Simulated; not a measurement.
# GaN: vibrational heat capacity

GaN (space group Fm3̄m, No. 225), with a = 4.181 Å. The phonons behind the curve were computed with LDA by linear response on a 4 × 4 × 4 mesh of wavevectors (a plane-wave cutoff of 420 eV and 16 × 16 × 16 k-points), at the computed lattice constants.

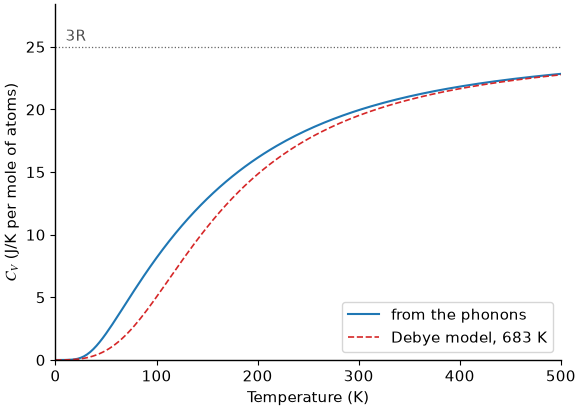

At 300 K the heat capacity is 19.9 J/K per mole of atoms, 80 % of the classical 3R = 24.9. Half of 3R is reached at 145 K and 90 % at 455 K. The highest phonon frequency is 659 cm⁻¹, which corresponds to 948 K: far below that temperature the stiffest modes are hardly excited. The dashed line is a Debye model with 683 K, taken from the second moment of the spectrum. It departs most near 97 K, where it is 3.1 J/K lower than the sum over the computed modes. The calculation is harmonic and at constant volume, so a measured heat capacity at constant pressure lies somewhat higher at high temperature.

This is not the usual form of GaN, which has the space group P6₃mc.

Run time: 5.8 min on 4 threads of Arm Neoverse N1, shared host (DFPT phonons, LDA, GaN, 2 atoms, k-mesh 16×16×16, cutoff 420 eV, q-mesh 4×4×4).
